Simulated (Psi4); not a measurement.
# COF2 (carbonyl fluoride) at r2SCAN/aug-cc-pVDZ

What is the vertical electron affinity of COF2 (carbonyl fluoride) at r2SCAN/aug-cc-pVDZ? 

The calculation is run with Psi4 1.11.

1 further run of the same task is left out (it didn't finish).

**The experiment to reproduce.**

NIST CCCBDB quotes, for the gas: dipole moment 0.95 D.

How close the calculation comes is told below.

### 1 Starting point

COF2: 4 atoms, total charge 0, spin state singlet. SMILES: `O=C(F)F`. Geometry: relaxed at PBE0-D4/def2-TZVP.

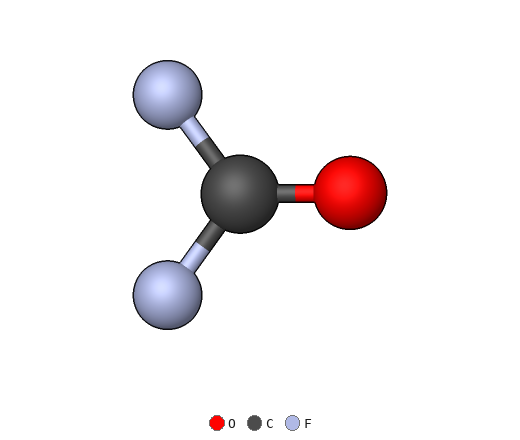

The structure, seen from a chosen angle (oxygen red, carbon dark grey, fluorine light blue).

### 2 Energy and forces at r2SCAN/aug-cc-pVDZ

input.in reads:

```
memory 1600 MB

molecule {
  0 1
  O     -2.34828707    -0.29744289     0.29084775
  C     -0.17353355    -0.02197751     0.02148619
  F      1.59774454    -1.56217990     0.80250999
  F      0.92405718     1.88160030    -1.11486282
  units bohr
  symmetry c1
}

set basis aug-cc-pVDZ
set puream true
set e_convergence 1e-09
set d_convergence 1e-08
set scf_type pk
set dft_radial_points 99
set dft_spherical_points 590

energy_value, wavefunction = gradient("r2scan", return_wfn=True)
oeprop(wavefunction, "MAYER_INDICES", "MULLIKEN_CHARGES", "LOWDIN_CHARGES", title="R2SCAN")
```

Command:

```
$ psi4 -i input.in -o input.out -n 1
```

input.out:

```text
[...]
  Running in c1 symmetry.
[...]
  Nuclear repulsion =  120.136422958684221
[...]
  Multiplicity = 1
[...]
  Nalpha       = 16
  Nbeta        = 16
[...]
    Number of basis functions: 92
[...]
   @RKS iter   1:  -312.76382346146880   -7.44620e-02   7.30425e-03 ADIIS/DIIS
[...]
   @RKS iter  11:  -312.92521669996029   -3.41061e-13   7.41381e-09 DIIS
[...]
    Orbital Energies [Eh]
    ---------------------
    Doubly Occupied:
       1A    -24.595702     2A    -24.595694     3A    -19.025882
       4A    -10.313094     5A     -1.315238     6A     -1.243650
       7A     -1.089303     8A     -0.669624     9A     -0.598811
      10A     -0.549166    11A     -0.516430    12A     -0.450384
      13A     -0.443940    14A     -0.427890    15A     -0.378336
      16A     -0.328065
[...]
  @RKS Final Energy:  -312.92521669996029
   => Energetics <=
    Nuclear Repulsion Energy =            120.1364229586842214
    One-Electron Energy =                -670.5619757568313162
    Two-Electron Energy =                 272.2775743793113179
    DFT Exchange-Correlation Energy =     -34.7772382811245038
    Empirical Dispersion Energy =           0.0000000000000000
    VV10 Nonlocal Energy =                  0.0000000000000000
    Total Energy =                       -312.9252166999602878
[...]
 Multipole Moments:
 ------------------------------------------------------------------------------------
     Multipole            Electronic (a.u.)      Nuclear  (a.u.)        Total (a.u.)
 ------------------------------------------------------------------------------------
 L = 1.  Multiply by 2.5417464519 to convert [e a0] to [Debye]
 Dipole X            :          1.5769343           -1.1401014            0.4368330
 Dipole Y            :          0.1997482           -0.1444089            0.0553393
 Dipole Z            :         -0.1953195            0.1412094           -0.0541101
 Magnitude           :                                                    0.4436365
[...]
  -Total Gradient:
     Atom            X                  Y                   Z
    ------   -----------------  -----------------  -----------------
       1        0.025579426400     0.003239965081    -0.003168123470
       2       -0.003394235956    -0.000427618411     0.000418930697
       3       -0.013597972403     0.010992864678    -0.005524587143
       4       -0.008744854757    -0.013825205236     0.008293319507
[...]
  Mulliken Charges: (a.u.)
   Center  Symbol    Alpha    Beta     Spin     Total
       1     O     4.15681  4.15681  0.00000 -0.31362
       2     C     2.51817  2.51817  0.00000  0.96366
       3     F     4.66251  4.66251  0.00000 -0.32502
       4     F     4.66251  4.66251  0.00000 -0.32502
   Total alpha = 16.00000, Total beta = 16.00000, Total charge =  0.00000
  Lowdin Charges: (a.u.)
   Center  Symbol    Alpha    Beta     Spin     Total
       1     O     3.93171  3.93171  0.00000  0.13658
       2     C     3.23241  3.23241  0.00000 -0.46482
[...]
```

Run time: 21 s. Hardware: 1 thread of Intel Xeon 6975P-C (Granite Rapids), shared host; peak memory 0.85 GiB.

### 3 The doublet anion at the same level

cf2o_ase.py reads:

```python
import numpy as np
from ase.calculators.psi4 import Psi4
from ase import Atoms

mol = Atoms(['O', 'C', 'F', 'F'], positions=[
    [-1.242660, -0.157400, 0.153910],
    [-0.091830, -0.011630, 0.011370],
    [0.845490, -0.826670, 0.424670],
    [0.488990, 0.995700, -0.589960],
])
calc = Psi4(atoms=mol, method='r2scan', basis='aug-cc-pVDZ', memory='1600MB', num_threads=1, charge=-1, multiplicity=2, label='psi4-calc', reference='uks')
calc.psi4.set_options({'puream': True, 'e_convergence': 1e-09, 'd_convergence': 1e-08, 'scf_type': 'pk', 'dft_radial_points': 99, 'dft_spherical_points': 590, 'maxiter': 100})
mol.calc = calc

forces = mol.get_forces()
print(f'energy: {mol.get_potential_energy():.6f} eV')
print('forces / eV A^-1')
print(np.round(forces, 5))
```

Command:

```
$ python cf2o_ase.py
```

psi4-calc.dat:

```text
[...]
  Running in c1 symmetry.
[...]
  Nuclear repulsion =  120.136422940772235
[...]
  Multiplicity = 2
[...]
  Nalpha       = 17
  Nbeta        = 16
[...]
    Number of basis functions: 92
[...]
   @UKS iter   1:  -312.54898684886945    1.40375e-01   9.06234e-03 ADIIS/DIIS
[...]
   @UKS iter  15:  -312.88137159015628   -2.35900e-11   6.67968e-09 DIIS
[...]
   @S^2 Observed:                7.504486188E-01
[...]
    Orbital Energies [Eh]
    ---------------------
    Alpha Occupied:
       1A    -24.406329     2A    -24.406321     3A    -18.842297
       4A    -10.127012     5A     -1.126058     6A     -1.054920
       7A     -0.905884     8A     -0.483733     9A     -0.412540
      10A     -0.362005    11A     -0.334525    12A     -0.261606
      13A     -0.261582    14A     -0.241570    15A     -0.194664
      16A     -0.147687    17A      0.102680
    Alpha Virtual:
      18A      0.126184    19A      0.135970    20A      0.143114
      21A      0.147408    22A      0.257520    23A      0.270671
      24A      0.283061    25A      0.289632    26A      0.306332
[...]
  @UKS Final Energy:  -312.88137159015628
   => Energetics <=
    Nuclear Repulsion Energy =            120.1364229407722348
    One-Electron Energy =                -676.4710062189728887
    Two-Electron Energy =                 278.3397012159406358
    DFT Exchange-Correlation Energy =     -34.8864895278963019
    Empirical Dispersion Energy =           0.0000000000000000
    VV10 Nonlocal Energy =                  0.0000000000000000
    Total Energy =                       -312.8813715901562773
[...]
 Multipole Moments:
 ------------------------------------------------------------------------------------
     Multipole            Electronic (a.u.)      Nuclear  (a.u.)        Total (a.u.)
 ------------------------------------------------------------------------------------
 L = 1.  Multiply by 2.5417464519 to convert [e a0] to [Debye]
 Dipole X            :          1.0045689           -1.1401014           -0.1355324
 Dipole Y            :          0.1272306           -0.1444089           -0.0171783
 Dipole Z            :         -0.1244063            0.1412094            0.0168031
 Magnitude           :                                                    0.1376462
[...]
  -Total Gradient:
     Atom            X                  Y                   Z
    ------   -----------------  -----------------  -----------------
       1        0.039124368537     0.004955496894    -0.004846070562
       2       -0.007991565791    -0.001009835409     0.000989280804
       3       -0.020031259983     0.020302074935    -0.010467883187
       4       -0.011312705784    -0.024274506364     0.014350841354
[...]
```

Standard output:

```text
energy: -8513.935782 eV
forces / eV A^-1
[[-2.01186 -0.25482  0.24919]
 [ 0.41094  0.05193 -0.05087]
 [ 1.03005 -1.04397  0.53828]
 [ 0.58172  1.24825 -0.73795]]
```

It took 40 s on 1 thread of Intel Xeon 6975P-C (Granite Rapids), shared host; peak memory 0.88 GiB.

### 4 Results

At r2SCAN/aug-cc-pVDZ:

| quantity | value |
| --- | --- |
| singlet COF2: total energy | -312.92522 Eh |
| singlet COF2: dipole moment | 1.13 D |
| singlet COF2: HOMO energy | -8.93 eV |
| singlet COF2: LUMO energy | -1.42 eV |
| singlet COF2: HOMO–LUMO gap | 7.51 eV |
| singlet COF2: largest force on an atom | 1.336 eV/Å |
| doublet anion: total energy | -312.88137 Eh |
| doublet anion: HOMO energy (highest over α and β) | 2.79 eV |
| doublet anion: LUMO energy (lowest over α and β) | 3.43 eV |
| doublet anion: ⟨S²⟩ | 0.750 |
| doublet anion: largest force on an atom | 2.043 eV/Å |
| vertical electron affinity (to the doublet anion) | -1.193 eV |

**Reading.** The anion lies 1.19 eV (115 kJ/mol) above the neutral: the electron isn't bound at this level, and such a value depends on the basis. The largest force (singlet COF2) is 1.34 eV/Å: the shape isn't a stationary point for this species at this level. Mulliken charges (singlet COF2) run from -0.33 on F3 to +0.96 on C2; in a basis this large or diffuse they mean little. At r2SCAN/aug-cc-pVDZ: Experiment gives 0.95 D for the dipole moment (NIST CCCBDB), so the computed value is 0.18 D (19 %) too high. The HOMO (doublet anion) lies at positive energy, 2.79 eV, as semi-local functionals often give for anions; only total energies tell whether the electron is bound.
